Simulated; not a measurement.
# CH₃Ga (quintet): correlated methods under varied settings

What do other methods and options give for CH₃Ga (quintet) at this geometry, and how long do they take?

Computed with an electronic-structure code, Gaussian basis. Level: the settings change from run to run.

20 further runs of the same task are left out: 2 for a known fault of the program, 7 that didn't finish, 11 set aside as unsound or not needed. Runs told in other sessions of the task aren't counted.

## (1) What is computed

The geometry is a PBE0/def2-TZVP stationary point (not a proven minimum) of the parent state, kept for this charge and spin. No spin-orbit coupling is included. The filled d shell of Ga may be among the frozen orbitals whatever the setting's name suggests.

5 atoms, charge 0, spin multiplicity 5.

Atoms are counted from 1 here; the program's logs count them from 0.

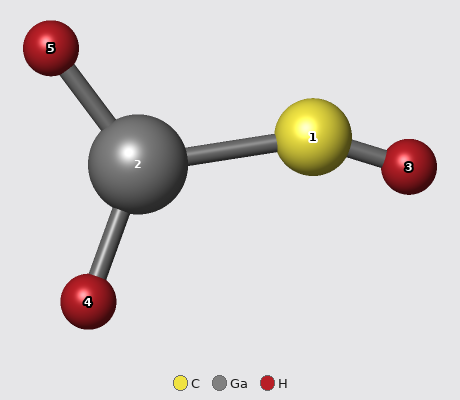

The geometry (carbon yellow, gallium grey, hydrogen red); atoms are numbered from 1 in the order of the file.

Geometry (Å):

```
atom   x (Å)    y (Å)    z (Å)
  C1  0.0000  -0.0889   1.6234
 Ga2  0.0000   0.0091  -0.2877
  H3  0.0000   0.3343   2.6225
  H4  0.0000   1.4200  -0.9708
  H5  0.0000  -1.3275  -1.0966
```

## (2) MP2 on UHF/cc-pVDZ

File in.yaml:

```yaml
crystal:
  periodic: [false, false, false]
  atoms:
    - {symbol: C, position_ang: [0.000000, -0.088918, 1.623428]}
    - {symbol: Ga, position_ang: [0.000000, 0.009148, -0.287682]}
    - {symbol: H, position_ang: [0.000000, 0.334283, 2.622499]}
    - {symbol: H, position_ang: [0.000000, 1.420032, -0.970828]}
    - {symbol: H, position_ang: [0.000000, -1.327540, -1.096565]}
basis:
  gaussian: {orbitals: cc-pVDZ, fitting: {mean_field: def2-universal-jkfit}}
magnetization: {spin_polarized: true, initial_magnetization: 4}
correlation: {method: mp2, electrons: outside_noble_gas}
```

Command:

```
dft run in.yaml --threads 1 --pin off --events-out ev --progress --plain --max-ram 2393MiB
```

The log of the run:

```text
Functional definition: HF
  name "HF"
  cite "Fock, Z. Phys. 61, 126 (1930) doi:10.1007/BF01340294"
  parent pbe
  exchange = exact_x
  correlation = 0
395 factors; integrals over basis functions are off by at most 3.7e-1 eV
mean field evaluation 1: about -53401.0394 eV, gradient 1.1e1 eV
mean field evaluation 2: about -53402.2561 eV, gradient 3.8e0 eV
mean field evaluation 4: about -53402.5619 eV, gradient 9.6e-1 eV
mean field evaluation 8: about -53402.6269 eV, gradient 4.7e-1 eV
mean field evaluation 16: about -53402.6023 eV, gradient 1.4e-3 eV
mean field evaluation 32: about -53402.4210 eV, gradient 2.0e0 eV
mean field -53402.63639183 eV, -1962.5106897927 hartree, gradient 6.6e-6 eV, S^2 6.042534; 7 other end points of the search recorded, 0 dependent functions left out
15 core orbitals not correlated: weight in the atoms' cores, before any rotation towards them, 0.993 or more for the frozen orbitals, at most 0.006 for the correlated occupied ones
reference -53402.63639183 eV, -1962.5106897927 hartree; 7, 3 occupied and 34, 38 virtual orbitals, 395 factors
second order -3.79005537 eV of doubles, -0.00000000 eV of singles
Total energy: -53406.42644720 eV, -1962.6499717586 hartree
```

Wall time 1.1 s (1 thread of Intel Xeon 6975P-C, shared host).

From the report: ⟨S²⟩ of the determinant 6.043 (pure quintet: 6.00).

## (3) MP2 on ROHF/cc-pVDZ

Changes to in.yaml since step 2:

```diff
@@ -9,4 +9,4 @@
 basis:
-  gaussian: {orbitals: cc-pVDZ, fitting: {mean_field: def2-universal-jkfit}}
-magnetization: {spin_polarized: true, initial_magnetization: 4}
-correlation: {method: mp2, electrons: outside_noble_gas}
+  gaussian: {orbitals: cc-pVDZ}
+magnetization: {spin_polarized: false, initial_magnetization: 4}
+correlation: {method: mp2, electrons: valence}
```

Launched as before.

The log of the run:

```text
Functional definition: HF
  name "HF"
  cite "Fock, Z. Phys. 61, 126 (1930) doi:10.1007/BF01340294"
  parent pbe
  exchange = exact_x
  correlation = 0
585 factors; integrals over basis functions are off by at most 7.7e-4 eV
mean field evaluation 1: about -53400.8240 eV, gradient 1.4e1 eV
mean field evaluation 2: about -53400.8538 eV, gradient 1.4e1 eV
mean field evaluation 4: about -53402.1238 eV, gradient 2.2e0 eV
mean field evaluation 8: about -53402.2540 eV, gradient 1.3e0 eV
mean field evaluation 16: about -53402.3440 eV, gradient 6.7e-3 eV
mean field evaluation 32: about -53402.3790 eV, gradient 1.8e-6 eV
mean field evaluation 64: about -53400.3427 eV, gradient 6.1e-1 eV
mean field evaluation 96: about -53399.0886 eV, gradient 9.7e0 eV
mean field evaluation 128: about -53401.9355 eV, gradient 6.7e0 eV
mean field evaluation 160: about -53402.2926 eV, gradient 6.9e-1 eV
mean field -53402.37899377 eV, -1962.5012305883 hartree, gradient 2.9e-6 eV, S^2 6.000000; 9 other end points of the search recorded, 0 dependent functions left out
mean field evaluation 192: about -53402.5643 eV, gradient 9.6e-1 eV
mean field evaluation 224: about -53402.6184 eV, gradient 6.5e-1 eV
10 core orbitals not correlated: weight in the atoms' cores, before any rotation towards them, 1.000 or more for the frozen orbitals, at most 0.000 for the correlated occupied ones
reference -53402.37899377 eV, -1962.5012305883 hartree; 12, 8 occupied and 34, 38 virtual orbitals, 585 factors
second order -4.48080943 eV of doubles, -0.12937023 eV of singles
Total energy: -53406.98917342 eV, -1962.6706515656 hartree
```

Run time: 3.9 s. Hardware: 1 thread of Intel Xeon 6975P-C, shared host.

## (4) CCSD(T) on ROHF/cc-pVDZ

Changes to in.yaml since step 3:

```diff
@@ -11,2 +11,4 @@
 magnetization: {spin_polarized: false, initial_magnetization: 4}
-correlation: {method: mp2, electrons: valence}
+hamiltonian: {pseudopotentials: {relativity: none}}
+correlation: {method: ccsd_t, electrons: outside_noble_gas}
+output: {forces: true}
```

The command is unchanged.

The log of the run:

```text
Functional definition: HF
  name "HF"
  cite "Fock, Z. Phys. 61, 126 (1930) doi:10.1007/BF01340294"
  parent pbe
  exchange = exact_x
  correlation = 0
585 factors; integrals over basis functions are off by at most 7.7e-4 eV
mean field evaluation 1: about -53400.8240 eV, gradient 1.4e1 eV
mean field evaluation 2: about -53400.8538 eV, gradient 1.4e1 eV
mean field evaluation 4: about -53402.1238 eV, gradient 2.2e0 eV
mean field evaluation 8: about -53402.2540 eV, gradient 1.3e0 eV
mean field evaluation 16: about -53402.3440 eV, gradient 6.7e-3 eV
mean field evaluation 32: about -53402.3438 eV, gradient 1.3e-1 eV
mean field evaluation 64: about -53400.4967 eV, gradient 1.2e-2 eV
mean field evaluation 96: about -53395.2455 eV, gradient 2.4e1 eV
mean field evaluation 128: about -53400.4961 eV, gradient 7.0e-2 eV
mean field evaluation 160: about -53402.2722 eV, gradient 3.5e0 eV
mean field evaluation 192: about -53401.7626 eV, gradient 1.4e0 eV
mean field evaluation 224: about -53399.5581 eV, gradient 1.7e0 eV
mean field evaluation 256: about -53400.4967 eV, gradient 1.5e-2 eV
mean field evaluation 288: about -53400.3124 eV, gradient 4.5e-1 eV
mean field evaluation 320: about -53400.3314 eV, gradient 7.9e-1 eV
mean field evaluation 352: about -53400.3487 eV, gradient 2.3e-1 eV
mean field evaluation 384: about -53397.7619 eV, gradient 6.8e-1 eV
mean field evaluation 416: about -53401.7667 eV, gradient 1.5e-2 eV
mean field evaluation 448: about -53400.3649 eV, gradient 1.2e0 eV
mean field evaluation 480: about -53400.0383 eV, gradient 1.0e-1 eV
mean field evaluation 512: about -53398.7478 eV, gradient 7.3e0 eV
mean field evaluation 544: about -53402.3790 eV, gradient 7.7e-3 eV
mean field evaluation 576: about -53400.2256 eV, gradient 1.4e0 eV
mean field evaluation 608: about -53400.3650 eV, gradient 2.4e-1 eV
mean field evaluation 640: about -53400.3577 eV, gradient 1.2e-1 eV
mean field evaluation 672: about -53396.6377 eV, gradient 3.2e-1 eV
mean field evaluation 704: about -53397.7644 eV, gradient 7.3e-2 eV
mean field evaluation 736: about -53399.9788 eV, gradient 3.9e-1 eV
mean field -53402.37899377 eV, -1962.5012305883 hartree, gradient 2.9e-6 eV, S^2 6.000000; 13 other end points of the search recorded, 0 dependent functions left out
mean field evaluation 768: about -53402.6353 eV, gradient 2.3e-1 eV
determinant -53402.37899377 eV, -1962.5012305883 hartree, with singles and doubles -53407.36305133 eV, -1962.6843913256 hartree
determinant -53402.34399447 eV, -1962.4999443880 hartree, with singles and doubles -53407.43024934 eV, -1962.6868608067 hartree
determinant -53402.06975706 eV, -1962.4898663490 hartree, with singles and doubles -53407.47392441 eV, -1962.6884658359 hartree
determinant -53401.97882386 eV, -1962.4865246155 hartree, with singles and doubles -53407.06899738 eV, -1962.6735850420 hartree
determinant -53401.76668159 eV, -1962.4787285311 hartree, with singles and doubles -53407.11380454 eV, -1962.6752316748 hartree
determinant -53400.49671714 eV, -1962.4320581984 hartree, with singles and doubles -53405.68408289 eV, -1962.6226903732 hartree
determinant -53400.03854813 eV, -1962.4152207976 hartree, with singles and doubles -53405.14762169 eV, -1962.6029757878 hartree
determinant -53399.40062660 eV, -1962.3917776140 hartree, with singles and doubles -53404.51775705 eV, -1962.5798286893 hartree
determinant -53402.37899377 eV, -1962.5012305883 hartree, with singles and doubles -53407.43085401 eV, -1962.6868830282 hartree
determinant -53402.34399447 eV, -1962.4999443880 hartree, with singles and doubles -53407.45739511 eV, -1962.6878583953 hartree
determinant -53402.06975706 eV, -1962.4898663490 hartree, with singles and doubles -53407.47718529 eV, -1962.6885856713 hartree
determinant -53401.97882386 eV, -1962.4865246155 hartree, with singles and doubles -53407.04624071 eV, -1962.6727487498 hartree
determinant -53401.76668159 eV, -1962.4787285311 hartree, with singles and doubles -53407.04822358 eV, -1962.6728216191 hartree
mean field evaluation 800: about -53402.0355 eV, gradient 2.2e-1 eV
15 core orbitals not correlated: weight in the atoms' cores, before any rotation towards them, 0.995 or more for the frozen orbitals, at most 0.004 for the correlated occupied ones
reference -53402.06975706 eV, -1962.4898663490 hartree; 7, 3 occupied and 34, 38 virtual orbitals, 585 factors
second order -4.19800500 eV of doubles, -0.21719382 eV of singles
cycle   1  -5.40742899 eV  change   -7.5e-7 eV  update   3.5e-6
cycle   2  -5.40742978 eV  change   -7.9e-7 eV  update   1.9e-6
cycle   3  -5.40743059 eV  change   -8.1e-7 eV  update   1.2e-6
perturbative correction -0.13876979 eV, -0.0050996956 hartree
the calculation of the forces begins
Total energy: -53407.61595743 eV, -1962.6936854534 hartree
Atom 0 at     0.000000    -0.088918     1.623428 Å, force     0.000000    -0.686272     1.245570 eV/Å
Atom 1 at     0.000000     0.009148    -0.287682 Å, force     0.000000     0.743472     1.152056 eV/Å
Atom 2 at     0.000000     0.334283     2.622499 Å, force     0.000000     0.270642     0.405075 eV/Å
Atom 3 at     0.000000     1.420032    -0.970828 Å, force     0.000000     0.656585    -1.431108 eV/Å
Atom 4 at     0.000000    -1.327540    -1.096565 Å, force     0.000000    -0.984427    -1.371593 eV/Å
Dipole moment:    -0.000000    -0.012148    -0.211590 e Å
```

Wall time 16 s (1 thread of Intel Xeon 6975P-C, shared host).

From the report: correlation -5.5462 eV; T1 0.032; largest double amplitude 0.11.

[end of part 1 of 2]
